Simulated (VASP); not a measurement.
# Sr (Strontium) under strain, part 2 of 3

Aim: follow the pressure of Sr (Strontium) through compression, expansion and shear. All runs use PBE. Left out of this account: 1 further run (self-consistent run: a reference on another mesh). The start is a cell from a database of measured crystal structures.

VASP 6.6.1; PBE; plane waves and PAW (Sr_sv).

Still holding for the runs below: The k-mesh is coarse for a metal.

So far, pressure (GPa): step 2 (bands, cell as listed) -0.316; step 3 (cell volume +4.0 %) -0.705.

### 4. Bands, volume times 1.08

The cell is expanded evenly, with fractional positions held.

File INCAR:

```
SYSTEM = Sr
PREC = Accurate
ENCUT = 400
EDIFF = 1E-06
NELM = 100
ISMEAR = -1
SIGMA = 0.05
LREAL = .FALSE.
ALGO = Normal
GGA = PE
NBANDS = 16
LORBIT = 11
LWAVE = .FALSE.
LCHARG = .FALSE.
KPAR = 2
```

File POSCAR:

```
Sr
1.0
    0.0000000000      3.1214071928      3.1214071928
    3.1214071928      0.0000000000      3.1214071928
    3.1214071928      3.1214071928      0.0000000000
Sr
1
Direct
    0.0000000000      0.0000000000      0.0000000000
```

File KPOINTS:

```
Automatic mesh
0
Gamma
11 11 11
0 0 0
```

File KPOINTS_OPT:

```
Line mode
16
Line-mode
Reciprocal
  0.00000000   0.00000000   0.00000000 GAMMA
  0.50000000   0.00000000   0.50000000 X

  0.50000000   0.00000000   0.50000000 X
  0.50000000   0.25000000   0.75000000 W

  0.50000000   0.25000000   0.75000000 W
  0.37500000   0.37500000   0.75000000 K

  0.37500000   0.37500000   0.75000000 K
  0.00000000   0.00000000   0.00000000 GAMMA

  0.00000000   0.00000000   0.00000000 GAMMA
  0.50000000   0.50000000   0.50000000 L

  0.50000000   0.50000000   0.50000000 L
  0.62500000   0.25000000   0.62500000 U

  0.62500000   0.25000000   0.62500000 U
  0.50000000   0.25000000   0.75000000 W

  0.50000000   0.25000000   0.75000000 W
  0.50000000   0.50000000   0.50000000 L

  0.50000000   0.50000000   0.50000000 L
  0.37500000   0.37500000   0.75000000 K

  0.62500000   0.25000000   0.62500000 U
  0.50000000   0.00000000   0.50000000 X
```

Potentials, in the order of the species: Sr_sv (PBE family, release 64).

On the command line:

```bash
$ mpirun -np 2 vasp_std
```

The program printed:

```text
[... set-up lines as in an earlier step ...]
 entering main loop
       N       E                     dE             d eps       ncg     rms          rms(c)
DAV:   1     0.279254123363E+02    0.27925E+02   -0.38583E+03  1800   0.432E+02
DAV:   2    -0.479897910756E+00   -0.28405E+02   -0.27701E+02  2384   0.107E+02
DAV:   3    -0.158536277032E+01   -0.11055E+01   -0.10979E+01  2504   0.143E+01
DAV:   4    -0.161822709415E+01   -0.32864E-01   -0.32854E-01  2360   0.209E+00
DAV:   5    -0.161846592757E+01   -0.23883E-03   -0.23883E-03  2504   0.160E-01    0.105E+01
DAV:   6    -0.162117179017E+01   -0.27059E-02   -0.67035E-03  2160   0.616E-01    0.590E+00
DAV:   7    -0.162281453720E+01   -0.16427E-02   -0.11422E-02  2016   0.799E-01    0.285E-01
DAV:   8    -0.162279758870E+01    0.16948E-04   -0.10935E-03  2640   0.151E-01    0.550E-02
DAV:   9    -0.162282330976E+01   -0.25721E-04   -0.25102E-05  2080   0.276E-02    0.251E-02
DAV:  10    -0.162283491853E+01   -0.11609E-04   -0.56621E-06  2472   0.121E-02    0.336E-03
DAV:  11    -0.162283451079E+01    0.40774E-06   -0.30831E-07  1360   0.296E-03
   1 F= -.16228345E+01 E0= -.16168655E+01  d E =-.119380E-01
 Start KPOINTS_OPT (optional k-point list driver)
k-point batch [1-56\160]
       N       E                     dE             ncg
DAV:   1    -0.820351247950E+04   -0.21780E+05     1808
DAV:   2    -0.976514981190E+04   -0.15616E+04     2432
DAV:   3    -0.982449198163E+04   -0.59342E+02     2544
DAV:   4    -0.982517649444E+04   -0.68451E+00     2264
DAV:   5    -0.982518607923E+04   -0.95848E-02     2432
DAV:   6    -0.982518617061E+04   -0.91382E-04     2224
DAV:   7    -0.982518617293E+04   -0.23249E-05     1688
DAV:   8    -0.982518617302E+04   -0.89700E-07     1432
[...]
k-point batch [113-160\160]
       N       E                     dE             ncg
DAV:   1    -0.468992460736E+04   -0.20779E+05     1560
DAV:   2    -0.604157911494E+04   -0.13517E+04     2144
DAV:   3    -0.609257750878E+04   -0.50998E+02     2112
DAV:   4    -0.609414851581E+04   -0.15710E+01     2128
DAV:   5    -0.609415956012E+04   -0.11044E-01     2088
DAV:   6    -0.609415960294E+04   -0.42819E-04     2080
DAV:   7    -0.609415960316E+04   -0.21491E-06     1488
```

Wall time 90 s (2 MPI ranks of AMD EPYC 7R43, shared host); peak memory 0.34 GiB.

OUTCAR, selected parts (step 4):

```text
  LATTYP: Found a face centered cubic cell.
 ALAT       =     6.2428143856

The static configuration has the point symmetry O_h .

 Found     56 irreducible k-points:

   dimension x,y,z NGX =    30 NGY =   30 NGZ =   30
   dimension x,y,z NGXF=    60 NGYF=   60 NGZF=   60

   ENCUT  =  400.0 eV  29.40 Ry    5.42 a.u.   7.20  7.20  7.20*2*pi/ulx,y,z

   NELECT =      10.0000    total number of electrons

 E-fermi :   1.2398

 k-point     1 :       0.0000    0.0000    0.0000
  band No.  band energies     occupation
      1     -35.5732      2.00000
      2     -17.4718      2.00000
      3     -17.4718      2.00000
      4     -17.4718      2.00000
      5      -2.2384      2.00000
      6       3.4826      0.00000
      7       3.4826      0.00000
      8       3.4826      0.00000
      9       4.7949      0.00000
     10       4.7949      0.00000
    ...

 k-point     2 :       0.0909    0.0000    0.0000
  band No.  band energies     occupation
      1     -35.5725      2.00000
      2     -17.4827      2.00000
      3     -17.4733      2.00000
      4     -17.4733      2.00000
      5      -2.1176      2.00000
      6       3.2960      0.00000
      7       3.5382      0.00000
      8       3.5382      0.00000
      9       4.7241      0.00000
     10       4.7241      0.00000
    ...

  Total       -0.3928844     -0.3928844     -0.3928844      0.0000000      0.0000000      0.0000000
  in kB      -10.3488969    -10.3488969    -10.3488969      0.0000000      0.0000000      0.0000000
  external PRESSURE =     -10.3488969 kB  Pullay stress =       0.0000000 kB

  energy-cutoff  :      400.00
  volume of cell :       60.82
      direct lattice vectors                 reciprocal lattice vectors
     0.000000000  3.121407193  3.121407193    -0.160184163  0.160184163  0.160184163
     3.121407193  0.000000000  3.121407193     0.160184163 -0.160184163  0.160184163
     3.121407193  3.121407193  0.000000000     0.160184163  0.160184163 -0.160184163

  FREE ENERGIE OF THE ION-ELECTRON SYSTEM (eV)
  ---------------------------------------------------
  free  energy   TOTEN  =        -1.6228345108 eV

  energy  without entropy=       -1.6108964757  energy(sigma->0) =       -1.61686549

 total charge
# of ion       s       p       d       tot
------------------------------------------
    1        2.061   5.708   0.111   7.879

[... 5 parts as in an earlier step ...]

[... 5 further parts left out ...]
```

Numbers from this step:

| Item | Value |
| --- | --- |
| free energy (TOTEN) | -1.623 eV |
| energy at zero smearing | -1.617 eV |
| Fermi energy | 1.240 eV |
| pressure | -1.035 GPa |

Electronic bands along the path, in eV, zero at the Fermi level; # counts the bands kept:

```
    point     #1     #2    #3    #4    #5
        Γ  -3.48   2.24  2.24  2.24  3.56
        X  -0.53   0.43  0.87  4.48  4.75
        W   0.14   0.59  0.59  2.02  4.75
        K  -0.02   0.25  0.73  3.20  3.46
        Γ  -3.48   2.24  2.24  2.24  3.56
        L  -1.06  -0.03  2.10  2.10  4.48
        U  -0.02   0.25  0.73  3.20  3.46
        W   0.14   0.59  0.59  2.02  4.75
        L  -1.06  -0.03  2.10  2.10  4.48
        K  -0.02   0.25  0.73  3.20  3.46
jump to U  -0.02   0.25  0.73  3.20  3.46
        X  -0.53   0.43  0.87  4.48  4.75
```

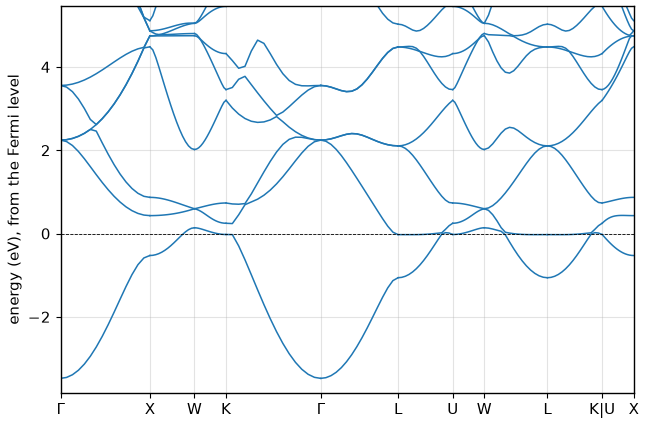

Electronic bands along the path.

 The pressure is -1.03 GPa.

For the pressure, step 2 gave -0.316 GPa; this run, with cell volume +8.0 %, gives -1.03 GPa.

### 5. Bands, sheared, principal strains -1.6, -0.5, +2.2 %

The cell is sheared at fixed volume, which lowers its symmetry.

INCAR is that of step 4.

File POSCAR:

```
Sr
1.0
    0.0123080000      3.0294200000      2.9752900000
    3.0336770000     -0.0486370000      3.0362350000
    3.0246340000      3.0813220000     -0.0395930000
Sr
1
Direct
    0.0000000000      0.0000000000      0.0000000000
```

KPOINTS is that of step 4.

File KPOINTS_OPT:

```
Line mode
16
Line-mode
Reciprocal
  0.00000000   0.00000000   0.50000000 X
  0.00000000   0.00000000   0.00000000 GAMMA

  0.00000000   0.00000000   0.00000000 GAMMA
  0.00000000   0.50000000   0.00000000 Y

  0.00000000   0.50000000   0.50000000 L
  0.00000000   0.00000000   0.00000000 GAMMA

  0.00000000   0.00000000   0.00000000 GAMMA
 -0.50000000  -0.50000000  -0.50000000 Z

 -0.50000000  -0.50000000   0.00000000 N
  0.00000000   0.00000000   0.00000000 GAMMA

  0.00000000   0.00000000   0.00000000 GAMMA
 -0.50000000   0.00000000  -0.50000000 M

 -0.50000000   0.00000000   0.00000000 R
  0.00000000   0.00000000   0.00000000 GAMMA
```

On the command line:

```bash
$ mpirun -np 2 vasp_std
```

The program printed:

```text
[... set-up lines as in an earlier step ...]
 entering main loop
       N       E                     dE             d eps       ncg     rms          rms(c)
DAV:   1     0.291415317665E+02    0.29142E+02   -0.39004E+03 21344   0.439E+02
DAV:   2    -0.467922994224E+00   -0.29609E+02   -0.28828E+02 28808   0.109E+02
DAV:   3    -0.161230517812E+01   -0.11444E+01   -0.11366E+01 29672   0.148E+01
DAV:   4    -0.163775203503E+01   -0.25447E-01   -0.25440E-01 28752   0.190E+00
DAV:   5    -0.163814999212E+01   -0.39796E-03   -0.39795E-03 29632   0.177E-01    0.111E+01
DAV:   6    -0.163892488998E+01   -0.77490E-03   -0.63866E-03 25824   0.604E-01    0.628E+00
DAV:   7    -0.163956544976E+01   -0.64056E-03   -0.10889E-02 23832   0.780E-01    0.276E-01
DAV:   8    -0.163953650092E+01    0.28949E-04   -0.97074E-04 33664   0.142E-01    0.528E-02
DAV:   9    -0.163955615779E+01   -0.19657E-04   -0.13596E-05 23456   0.222E-02    0.249E-02
DAV:  10    -0.163956711169E+01   -0.10954E-04   -0.43547E-06 30264   0.113E-02    0.323E-03
DAV:  11    -0.163956686387E+01    0.24782E-06   -0.19712E-07 14104   0.247E-03
   1 F= -.16395669E+01 E0= -.16342409E+01  d E =-.106519E-01
 Start KPOINTS_OPT (optional k-point list driver)
k-point batch [1-112\112]
       N       E                     dE             ncg
DAV:   1    -0.642901777208E+04   -0.31413E+05     3592
DAV:   2    -0.991075740238E+04   -0.34817E+04     4640
DAV:   3    -0.100469743638E+05   -0.13622E+03     5112
DAV:   4    -0.100502947676E+05   -0.33204E+01     4800
DAV:   5    -0.100503309616E+05   -0.36194E-01     5000
DAV:   6    -0.100503312523E+05   -0.29062E-03     4736
DAV:   7    -0.100503312557E+05   -0.34289E-05     3752
DAV:   8    -0.100503312559E+05   -0.18588E-06     3624
```

It took 6 min on 2 MPI ranks; peak memory 1.2 GiB.

From OUTCAR (step 5):

```text
   k-points           NKPTS =    666   k-points in BZ     NKDIM =    666   number of bands    NBANDS=     16

   ENCUT  =  400.0 eV  29.40 Ry    5.42 a.u.   6.92  7.00  7.04*2*pi/ulx,y,z

   NELECT =      10.0000    total number of electrons

 E-fermi :   1.4974

 k-point     1 :       0.0000    0.0000    0.0000
  band No.  band energies     occupation
      1     -35.1679      2.00000
      2     -17.0584      2.00000
      3     -17.0570      2.00000
      4     -17.0566      2.00000
      5      -2.1077      2.00000
      6       3.6669      0.00000
      7       3.8341      0.00000
      8       3.9485      0.00000
      9       5.1760      0.00000
     10       5.3274      0.00000
    ...

  Total       -0.1005372     -0.1292886     -0.0912379     -0.0056054      0.1169462     -0.0281412
  in kB       -2.8600912     -3.6780121     -2.5955430     -0.1594627      3.3268950     -0.8005644
  external PRESSURE =      -3.0445488 kB  Pullay stress =       0.0000000 kB

 POSITION                                       TOTAL-FORCE (eV/Angst)
 -----------------------------------------------------------------------------------
      0.00000      0.00000      0.00000        -0.000000      0.000000      0.000000
 -----------------------------------------------------------------------------------
    total drift:                               -0.000000      0.000000     -0.000000

  FREE ENERGIE OF THE ION-ELECTRON SYSTEM (eV)
  ---------------------------------------------------
  free  energy   TOTEN  =        -1.6395668639 eV

  energy  without entropy=       -1.6289149271  energy(sigma->0) =       -1.63424090

[... 3 parts as in an earlier step ...]

[... 12 further parts left out ...]
```

The path and its labels are those of the sheared lattice, so a letter need not mean the same point as in the unstrained cell.

This step gave:

```
irreducible k-points    : 666
symmetry operations     : 2
free energy (TOTEN)     : -1.640 eV
energy at zero smearing : -1.634 eV
Fermi energy            : 1.497 eV
pressure                : -0.3045 GPa
```

Electronic bands along the path, in eV, zero at the Fermi level; # counts the bands kept:

```
    point     #1     #2    #3    #4    #5
        X  -1.14   0.00  2.11  2.28  4.63
        Γ  -3.60   2.17  2.34  2.45  3.68
        Y  -1.16  -0.03  2.11  2.30  4.64
jump to L  -0.59   0.35  1.06  4.76  4.89
        Γ  -3.60   2.17  2.34  2.45  3.68
        Z  -1.07   0.09  1.99  2.30  4.72
jump to N  -0.59   0.36  1.06  4.72  5.01
        Γ  -3.60   2.17  2.34  2.45  3.68
        M  -0.64   0.39  0.91  4.75  5.04
jump to R  -1.04   0.12  2.01  2.25  4.73
        Γ  -3.60   2.17  2.34  2.45  3.68
```

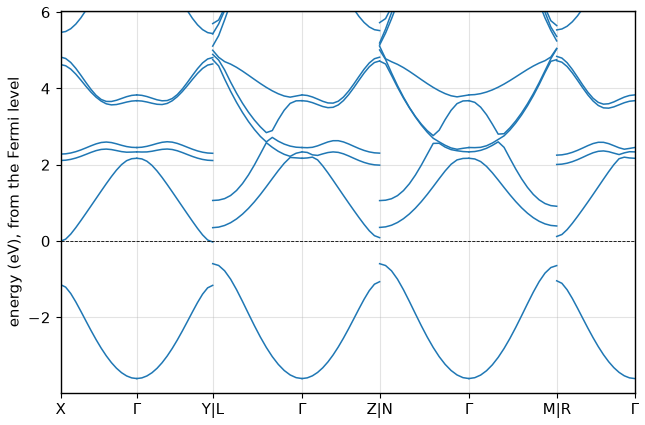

Electronic bands along the path.

 The pressure is -0.30 GPa, and the symmetry operations fall from 48 to 2.

### 6. Bands, volume times 0.96

The cell is compressed evenly, with fractional positions held.

INCAR is that of step 5.

File POSCAR:

```
Sr
1.0
    0.0000000000      3.0012321217      3.0012321217
    3.0012321217      0.0000000000      3.0012321217
    3.0012321217      3.0012321217      0.0000000000
Sr
1
Direct
    0.0000000000      0.0000000000      0.0000000000
```

KPOINTS is that of step 5.

File KPOINTS_OPT:

```
Line mode
16
Line-mode
Reciprocal
  0.00000000   0.00000000   0.00000000 GAMMA
  0.50000000   0.00000000   0.50000000 X

  0.50000000   0.00000000   0.50000000 X
  0.50000000   0.25000000   0.75000000 W

  0.50000000   0.25000000   0.75000000 W
  0.37500000   0.37500000   0.75000000 K

  0.37500000   0.37500000   0.75000000 K
  0.00000000   0.00000000   0.00000000 GAMMA

  0.00000000   0.00000000   0.00000000 GAMMA
  0.50000000   0.50000000   0.50000000 L

  0.50000000   0.50000000   0.50000000 L
  0.62500000   0.25000000   0.62500000 U

  0.62500000   0.25000000   0.62500000 U
  0.50000000   0.25000000   0.75000000 W

  0.50000000   0.25000000   0.75000000 W
  0.50000000   0.50000000   0.50000000 L

  0.50000000   0.50000000   0.50000000 L
  0.37500000   0.37500000   0.75000000 K

  0.62500000   0.25000000   0.62500000 U
  0.50000000   0.00000000   0.50000000 X
```

On the command line:

```bash
$ mpirun -np 2 vasp_std
```

The program printed:

```text
[... set-up lines as in an earlier step ...]
 entering main loop
       N       E                     dE             d eps       ncg     rms          rms(c)
DAV:   1     0.283255239188E+02    0.28326E+02   -0.39862E+03  1808   0.445E+02
DAV:   2    -0.517004260533E+00   -0.28843E+02   -0.28126E+02  2392   0.110E+02
DAV:   3    -0.161295120069E+01   -0.10959E+01   -0.10859E+01  2520   0.143E+01
DAV:   4    -0.164253334497E+01   -0.29582E-01   -0.29573E-01  2272   0.204E+00
DAV:   5    -0.164295036914E+01   -0.41702E-03   -0.41702E-03  2544   0.181E-01    0.114E+01
DAV:   6    -0.164277741198E+01    0.17296E-03   -0.61735E-03  2040   0.595E-01    0.645E+00
DAV:   7    -0.164277052349E+01    0.68885E-05   -0.10563E-02  2064   0.767E-01    0.270E-01
DAV:   8    -0.164273230237E+01    0.38221E-04   -0.91920E-04  2760   0.138E-01    0.529E-02
DAV:   9    -0.164274907563E+01   -0.16773E-04   -0.10366E-05  2000   0.204E-02    0.252E-02
DAV:  10    -0.164276153345E+01   -0.12458E-04   -0.38187E-06  2376   0.112E-02    0.366E-03
DAV:  11    -0.164276100762E+01    0.52583E-06   -0.16913E-07  1168   0.242E-03
   1 F= -.16427610E+01 E0= -.16377658E+01  d E =-.999043E-02
 Start KPOINTS_OPT (optional k-point list driver)
k-point batch [1-56\160]
       N       E                     dE             ncg
DAV:   1    -0.784086688554E+04   -0.22412E+05     1808
DAV:   2    -0.945772143158E+04   -0.16169E+04     2440
DAV:   3    -0.951300840391E+04   -0.55287E+02     2448
DAV:   4    -0.951420360781E+04   -0.11952E+01     2312
DAV:   5    -0.951423111801E+04   -0.27510E-01     2448
DAV:   6    -0.951423152425E+04   -0.40624E-03     2208
DAV:   7    -0.951423153550E+04   -0.11254E-04     1696
DAV:   8    -0.951423153580E+04   -0.30307E-06     1448
[...]
k-point batch [113-160\160]
       N       E                     dE             ncg
DAV:   1    -0.429325231776E+04   -0.20524E+05     1544
DAV:   2    -0.569221798721E+04   -0.13990E+04     2128
DAV:   3    -0.573972783188E+04   -0.47510E+02     2016
DAV:   4    -0.574091731830E+04   -0.11895E+01     2072
DAV:   5    -0.574095145342E+04   -0.34135E-01     2024
DAV:   6    -0.574095226047E+04   -0.80705E-03     2008
DAV:   7    -0.574095228351E+04   -0.23045E-04     1528
DAV:   8    -0.574095228416E+04   -0.65225E-06     1480
```

The job ended after 85 s (2 MPI ranks; peak memory 0.3 GiB; 2.8 min of CPU time).

OUTCAR, selected parts (step 6):

```text
   ENCUT  =  400.0 eV  29.40 Ry    5.42 a.u.   6.92  6.92  6.92*2*pi/ulx,y,z

   NELECT =      10.0000    total number of electrons

 E-fermi :   1.6485

 k-point     1 :       0.0000    0.0000    0.0000
  band No.  band energies     occupation
      1     -34.9458      2.00000
      2     -16.8289      2.00000
      3     -16.8289      2.00000
      4     -16.8289      2.00000
      5      -2.0307      2.00000
      6       4.0036      0.00000
      7       4.0036      0.00000
      8       4.0036      0.00000
      9       5.4966      0.00000
     10       5.4966      0.00000
    ...

  Total        0.0493986      0.0493986      0.0493986     -0.0000000      0.0000000      0.0000000
  in kB        1.4638498      1.4638498      1.4638498     -0.0000000      0.0000000      0.0000000
  external PRESSURE =       1.4638498 kB  Pullay stress =       0.0000000 kB

 POSITION                                       TOTAL-FORCE (eV/Angst)
 -----------------------------------------------------------------------------------
      0.00000      0.00000      0.00000        -0.000000      0.000000      0.000000
 -----------------------------------------------------------------------------------
    total drift:                               -0.000000     -0.000000     -0.000000

  FREE ENERGIE OF THE ION-ELECTRON SYSTEM (eV)
  ---------------------------------------------------
  free  energy   TOTEN  =        -1.6427610076 eV

  energy  without entropy=       -1.6327705792  energy(sigma->0) =       -1.63776579

[... 5 parts as in an earlier step ...]

[... 11 further parts left out ...]
```

Numbers from this step:

```
irreducible k-points    : 56
symmetry operations     : 48
free energy (TOTEN)     : -1.643 eV
energy at zero smearing : -1.638 eV
Fermi energy            : 1.649 eV
pressure                : 0.1464 GPa
```

Electronic bands along the path, in eV, zero at the Fermi level; # counts the bands kept:

```
    point     #1    #2    #3    #4    #5
        Γ  -3.68  2.35  2.35  2.35  3.85
        X  -0.67  0.32  1.09  4.92  5.22
        W   0.05  0.64  0.64  2.28  5.22
        K  -0.11  0.22  0.86  3.46  3.94
        Γ  -3.68  2.35  2.35  2.35  3.85
        L  -1.14  0.08  2.19  2.19  4.91
        U  -0.11  0.22  0.86  3.46  3.94
        W   0.05  0.64  0.64  2.28  5.22
        L  -1.14  0.08  2.19  2.19  4.91
        K  -0.11  0.22  0.86  3.46  3.94
jump to U  -0.11  0.22  0.86  3.46  3.94
        X  -0.67  0.32  1.09  4.92  5.22
```

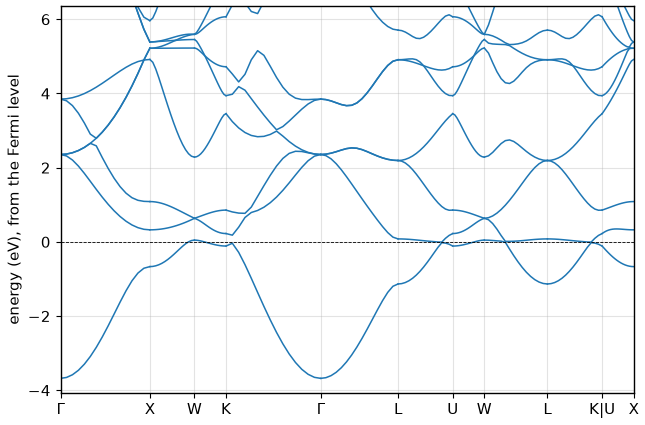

Electronic bands along the path.

 The pressure is 0.15 GPa.

Between step 2 and this run (cell volume -4.0 %) the value for the pressure moves from -0.316 GPa to 0.146 GPa.

(Part 2 of 3 ends here.)

[Lines on the potential files, build, host, timing and source positions are cut from VASP's logs without a mark.]

[Logs are printed without paths, hosts, clocks, repeated set-up lines and the standing remarks that a program may print on its own settings, such as how far it seeks lower states.]

[Hosts, paths, dates, database ids (printed as entryN), source tags and the programs' standing remarks are cut or masked in the printed files.]

[A measured line is paired with the nearest computed mode of its activity, which favours agreement.]

[In band tables of VASP the shares of atoms and orbitals are scaled to a sum of 1 inside the atoms' spheres.]
